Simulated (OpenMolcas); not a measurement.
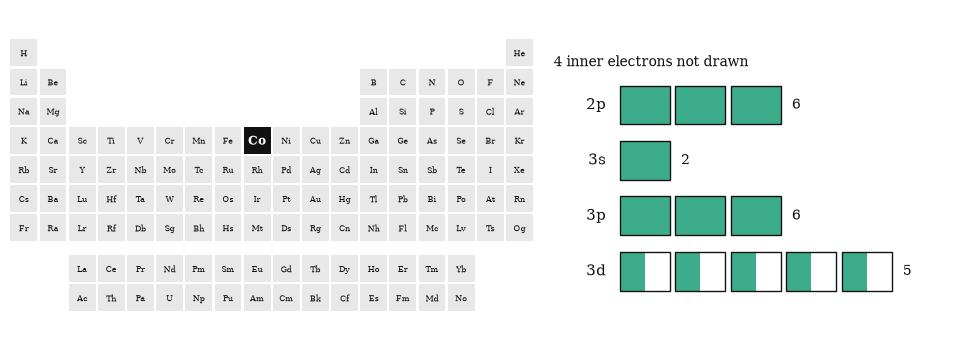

Figure 1. Left, the place of cobalt in the periodic table; right, the outer shells of the leading configuration of the lowest level: a box for each of the 2l + 1 orbitals, shaded by the share of the shell that is filled, with the electron count at the right.

## Multiconfigurational calculation for Co⁴⁺ (part 1 of 2)

Co⁴⁺, among 2 point charges of −1.5 e at 1.77 Å, linear (D∞h), whose field is part of the energies. Computed at this level: state-averaged CASSCF, active space 5 electrons in the shell 3d, basis ANO-RCC-VDZP, DKH2 scalar Hamiltonian, spin-orbit coupling by RASSI with atomic mean-field integrals (OpenMolcas).

**Input file**
```
&GATEWAY
Coord
1

Co 0.0 0.0 0.0
Basis=ANO-RCC-VDZP
Group=XYZ
NoMove
AngMom=0.0 0.0 0.0
AMFI
XField
1 Angstrom 0
0.000000 0.000000 1.770000 -1.500000
&SEWARD
&RASSCF
FileOrb=start.orb
Symmetry=1
Spin=6
nActEl=5 0 0
Inactive=3 6
Ras2=5 0
CIRoot=1 1 1
SDav=1
CIMx=300
Iter=120 100
PrWF=0.3
OrbListing=Nothing
MaxOrb=0
>>> COPY $Project.JobIph JOB001
&RASSCF
FileOrb=start.orb
Symmetry=1
Spin=4
nActEl=5 0 0
Inactive=3 6
Ras2=5 0
CIRoot=24 24 1
SDav=24
CIMx=300
Iter=120 100
PrWF=0.3
OrbListing=Nothing
MaxOrb=0
>>> COPY $Project.JobIph JOB002
&RASSCF
FileOrb=start.orb
Symmetry=1
Spin=2
nActEl=5 0 0
Inactive=3 6
Ras2=5 0
CIRoot=75 75 1
SDav=75
CIMx=300
Iter=120 100
PrWF=0.3
OrbListing=Nothing
MaxOrb=0
>>> COPY $Project.JobIph JOB003
&RASSI
NrOfJobIphs=3 1 24 75
1
1 2 3 4 5 6 7 8 9 10 11 12 13 14 15 16 17 18 19 20 21 22 23 24
1 2 3 4 5 6 7 8 9 10 11 12 13 14 15 16 17 18 19 20 21 22 23 24 25 26 27
28 29 30 31 32 33 34 35 36 37 38 39 40 41 42 43 44 45 46 47 48 49 50 51
52 53 54 55 56 57 58 59 60 61 62 63 64 65 66 67 68 69 70 71 72 73 74 75
IphNames
JOB001
JOB002
JOB003
EJob
SpinOrbit
DIPRint=1.0
SOCoupling=1000.0
Subsets=2
Property=9
'ANGMOM' 1 'ANGMOM' 2 'ANGMOM' 3 'MLTPL  1' 1 'MLTPL  1' 2 'MLTPL  1' 3
'AMFI' 1 'AMFI' 2 'AMFI' 3
SOProperty=3
'ANGMOM' 1 'ANGMOM' 2 'ANGMOM' 3
```

The file start.orb holds starting orbitals from an earlier step. A driver script formed the levels outside the program, from RASSI's spin-orbit matrix and the active-space energies, averaged over the components of each term or state.

Run as:
```bash
OMP_NUM_THREADS=1 MOLCAS_MEM=1689 MOLCAS_PROJECT=a pymolcas a.inp > a.log  # once for each step of the input, in one work folder
```

**Output (extracts)**
```
--- SEWARD ---
Basis set label: CO.ANO-RCC...5S4P2D1F.

      Electronic valence basis set:
      ------------------
      Associated Effective Charge  27.000000 au
      Associated Actual Charge     27.000000 au
      Nuclear Model: Point charge

      Shell  nPrim  nBasis  Cartesian Spherical Contaminant
         s      21       5        X
         p      15       4        X
         d      10       2                 X
         f       6       1                 X
                  Relativistic Douglas-Kroll-Hess integrals:
                    - DKH order of Hamiltonian: 2
                    - DKH order of Properties : 0
                  Atomic mean-field integrals
--- RASSCF ---
Wave function specifications:
      -----------------------------

      Number of closed shell electrons          18
      Number of electrons in active shells       5
      Max number of holes in RAS1 space          0
      Max nr of electrons in RAS3 space          0
      Number of inactive orbitals                9
      Number of active orbitals                  5
      Number of secondary orbitals              20
      Spin quantum number                      2.5
      State symmetry                             1
Orbital specifications:
      -----------------------

      Symmetry species                           1   2
                                                ag  au
      Frozen orbitals                            0   0
      Inactive orbitals                          3   6
      Active orbitals                            5   0
      RAS1 orbitals                              0   0
      RAS2 orbitals                              5   0
      RAS3 orbitals                              0   0
      Secondary orbitals                         7  13
      Deleted orbitals                           0   0
      Number of basis functions                 15  19
      Number of CSFs                             1
      Number of root(s) required                 1
      Iter CI   SX   CI       RASSCF       Energy    max ROT     max BLB   max BLB  Level Ln srch  Step   QN
          iter iter root      energy       change     param      element    value   shift minimum  type update
 Nr of preliminary CI iterations:   1
      Total energies have been shifted. Add                -1000.00 au
        1   1    7    1  -390.85497308    0.00E+00  -2.29E-01*   6  12 2 -7.51E-01*  0.00   0.00    SX    NO
        2   1    6    1  -391.59544118   -7.40E-01*  2.84E-02    4  10 2  3.25E-01*  0.00   0.00    SX    NO
        3   1    6    1  -391.62052965   -2.51E-02* -2.48E-02    6  12 2 -5.79E-02*  0.00   0.00    SX    NO
        4   1    6    1  -391.62385376   -3.32E-03*  1.16E-02    4  10 2  4.04E-02*  0.00   0.00    SX    NO
        5   1    6    1  -391.62466807   -8.14E-04* -4.04E-03    6  12 2 -1.98E-02*  0.00   0.65    QN   YES
        6   1    5    1  -391.62498604   -3.18E-04*  1.26E-04    6  12 2 -3.40E-04*  0.00   1.03    QN   YES
        7   1    4    1  -391.62498625   -2.14E-07* -1.25E-05    5  11 2  2.19E-05   0.00   1.00    QN   YES
        8   1    3    1  -391.62498625   -3.43E-10  -3.30E-06    6  10 1  5.86E-06   0.00   0.87    QN   YES
      Convergence after  8 iterations
        9   1    3    1  -391.62498625   -2.59E-11  -3.30E-06    6  12 2 -3.55E-07   0.00   0.87    QN   YES
      Natural orbitals and occupation numbers for root  1
      sym 1:   1.000000   1.000000   1.000000   1.000000   1.000000
::    RASSCF root number  1 Total energy:  -1391.62498625
--- RASSCF ---
Wave function specifications:
      -----------------------------

      Number of closed shell electrons          18
      Number of electrons in active shells       5
      Max number of holes in RAS1 space          0
      Max nr of electrons in RAS3 space          0
      Number of inactive orbitals                9
      Number of active orbitals                  5
      Number of secondary orbitals              20
      Spin quantum number                      1.5
      State symmetry                             1
Orbital specifications:
      -----------------------

      Symmetry species                           1   2
                                                ag  au
      Frozen orbitals                            0   0
      Inactive orbitals                          3   6
      Active orbitals                            5   0
      RAS1 orbitals                              0   0
      RAS2 orbitals                              5   0
      RAS3 orbitals                              0   0
      Secondary orbitals                         7  13
      Deleted orbitals                           0   0
      Number of basis functions                 15  19
      Number of CSFs                            24
      Number of root(s) required                24
      Iter CI   SX   CI       RASSCF       Energy    max ROT     max BLB   max BLB  Level Ln srch  Step   QN
          iter iter root      energy       change     param      element    value   shift minimum  type update
 Nr of preliminary CI iterations:   1
      Total energies have been shifted. Add                -1000.00 au
        1   1    5    0  -391.38020692    0.00E+00   1.39E-02    5  12 1 -2.54E-02*  0.00   0.00    SX    NO
        2   1    6    0  -391.38132215   -1.12E-03* -4.96E-03    6  12 2 -2.04E-02*  0.00   0.00    SX    NO
        3   1    5    0  -391.38149198   -1.70E-04*  2.83E-03    6  12 2  8.58E-03*  0.00   0.00    SX    NO
        4   1    5    0  -391.38153616   -4.42E-05* -1.45E-03    6  12 2 -4.69E-03*  0.00   0.00    SX    NO
        5   1    5    0  -391.38154825   -1.21E-05*  4.99E-04    6  12 2  2.43E-03*  0.00   0.66    QN   YES
        6   1    3    0  -391.38155276   -4.52E-06* -8.58E-07    6  12 2  3.42E-06   0.00   1.00    QN   YES
        7   1    2    0  -391.38155276   -1.02E-11  -9.28E-08    6  10 1  1.07E-07   0.00   1.00    QN   YES
      Convergence after  7 iterations
        8   1    2    0  -391.38155276   -2.27E-13  -9.28E-08    6  10 1 -4.06E-08   0.00   1.00    QN   YES
      Natural orbitals and occupation numbers for root  1
      sym 1:   1.361251   1.000000   0.638749   1.000000   1.000000
      Natural orbitals and occupation numbers for root  2
      sym 1:   1.000000   1.000000   0.638749   1.000000   1.361251
      Natural orbitals and occupation numbers for root  3
      sym 1:   1.205734   0.794266   1.000000   0.794266   1.205734
::    RASSCF root number  1 Total energy:  -1391.43983224
::    RASSCF root number  2 Total energy:  -1391.43983224
::    RASSCF root number  3 Total energy:  -1391.43954498
::    RASSCF root number  4 Total energy:  -1391.43954498
::    RASSCF root number  5 Total energy:  -1391.43490222
::    RASSCF root number  6 Total energy:  -1391.43490222
::    RASSCF root number  7 Total energy:  -1391.43458160
::    RASSCF root number  8 Total energy:  -1391.43458160
::    RASSCF root number  9 Total energy:  -1391.43140166
::    RASSCF root number 10 Total energy:  -1391.41868250
::    RASSCF root number 11 Total energy:  -1391.41868250
::    RASSCF root number 12 Total energy:  -1391.40454938
::    RASSCF root number 13 Total energy:  -1391.39442617
::    RASSCF root number 14 Total energy:  -1391.39442617
::    RASSCF root number 15 Total energy:  -1391.38859247
::    RASSCF root number 16 Total energy:  -1391.37336206
::    RASSCF root number 17 Total energy:  -1391.37336206
::    RASSCF root number 18 Total energy:  -1391.30291925
::    RASSCF root number 19 Total energy:  -1391.29797376
::    RASSCF root number 20 Total energy:  -1391.29797376
::    RASSCF root number 21 Total energy:  -1391.29709585
::    RASSCF root number 22 Total energy:  -1391.29709585
::    RASSCF root number 23 Total energy:  -1391.28450039
::    RASSCF root number 24 Total energy:  -1391.28450039
--- RASSCF ---
Wave function specifications:
      -----------------------------

      Number of closed shell electrons          18
      Number of electrons in active shells       5
      Max number of holes in RAS1 space          0
      Max nr of electrons in RAS3 space          0
      Number of inactive orbitals                9
      Number of active orbitals                  5
      Number of secondary orbitals              20
      Spin quantum number                      0.5
      State symmetry                             1
Orbital specifications:
      -----------------------

      Symmetry species                           1   2
                                                ag  au
      Frozen orbitals                            0   0
      Inactive orbitals                          3   6
      Active orbitals                            5   0
      RAS1 orbitals                              0   0
      RAS2 orbitals                              5   0
      RAS3 orbitals                              0   0
      Secondary orbitals                         7  13
      Deleted orbitals                           0   0
      Number of basis functions                 15  19
      Number of CSFs                            75
      Number of root(s) required                75
      Iter CI   SX   CI       RASSCF       Energy    max ROT     max BLB   max BLB  Level Ln srch  Step   QN
          iter iter root      energy       change     param      element    value   shift minimum  type update
 Nr of preliminary CI iterations:   1
      Total energies have been shifted. Add                -1000.00 au
        1   1    5    0  -391.23630644    0.00E+00   8.26E-03    8  15 1 -1.51E-02*  0.00   0.00    SX    NO
        2   1    6    0  -391.23671693   -4.10E-04* -2.97E-03    6  12 2 -1.24E-02*  0.00   0.00    SX    NO
        3   1    5    0  -391.23677845   -6.15E-05* -1.70E-03    6  12 2  5.16E-03*  0.00   0.00    SX    NO
        4   1    5    0  -391.23679442   -1.60E-05* -8.67E-04    6  12 2 -2.83E-03*  0.00   0.00    SX    NO
        5   1    5    0  -391.23679875   -4.34E-06* -2.98E-04    6  12 2  1.46E-03*  0.00   0.66    QN   YES
        6   1    2    0  -391.23680036   -1.61E-06*  3.92E-07    8  15 1 -9.89E-07   0.00   1.00    QN   YES
        7   1    2    0  -391.23680036   -6.82E-13  -1.11E-07    6   9 1  1.08E-07   0.00   0.50    QN   YES
      Convergence after  7 iterations
        8   1    2    0  -391.23680036   -1.36E-12  -1.11E-07    6  10 1 -2.48E-08   0.00   0.50    QN   YES
      Natural orbitals and occupation numbers for root  1
      sym 1:   1.000000   1.230363   0.539274   1.230363   1.000000
      Natural orbitals and occupation numbers for root  2
      sym 1:   1.000000   1.230363   0.539274   1.230363   1.000000
      Natural orbitals and occupation numbers for root  3
      sym 1:   1.125427   0.924896   0.899355   0.924896   1.125427
::    RASSCF root number  1 Total energy:  -1391.35541065
::    RASSCF root number  2 Total energy:  -1391.35541065
::    RASSCF root number  3 Total energy:  -1391.35532470
::    RASSCF root number  4 Total energy:  -1391.35515644
::    RASSCF root number  5 Total energy:  -1391.35515644
::    RASSCF root number  6 Total energy:  -1391.35510602
::    RASSCF root number  7 Total energy:  -1391.35510602
::    RASSCF root number  8 Total energy:  -1391.35469989
::    RASSCF root number  9 Total energy:  -1391.35469989
::    RASSCF root number 10 Total energy:  -1391.35434264
::    RASSCF root number 11 Total energy:  -1391.35434264
::    RASSCF root number 12 Total energy:  -1391.35174103
::    RASSCF root number 13 Total energy:  -1391.35174103
::    RASSCF root number 14 Total energy:  -1391.32443790
::    RASSCF root number 15 Total energy:  -1391.32443790
::    RASSCF root number 16 Total energy:  -1391.32262085
::    RASSCF root number 17 Total energy:  -1391.32262085
::    RASSCF root number 18 Total energy:  -1391.31801499
::    RASSCF root number 19 Total energy:  -1391.31801499
::    RASSCF root number 20 Total energy:  -1391.31737849
::    RASSCF root number 21 Total energy:  -1391.31630443
::    RASSCF root number 22 Total energy:  -1391.30877259
::    RASSCF root number 23 Total energy:  -1391.30877259
::    RASSCF root number 24 Total energy:  -1391.30835434
::    RASSCF root number 25 Total energy:  -1391.30835434
::    RASSCF root number 26 Total energy:  -1391.30831806
::    RASSCF root number 27 Total energy:  -1391.30831806
::    RASSCF root number 28 Total energy:  -1391.30698457
::    RASSCF root number 29 Total energy:  -1391.30698457
::    RASSCF root number 30 Total energy:  -1391.30423607
```

(Continued in part 2.) Outcome of the run: converged.

The OpenMolcas run behind this needed 20 s of wall time on one thread of Arm Neoverse V2. The host was shared with other jobs.
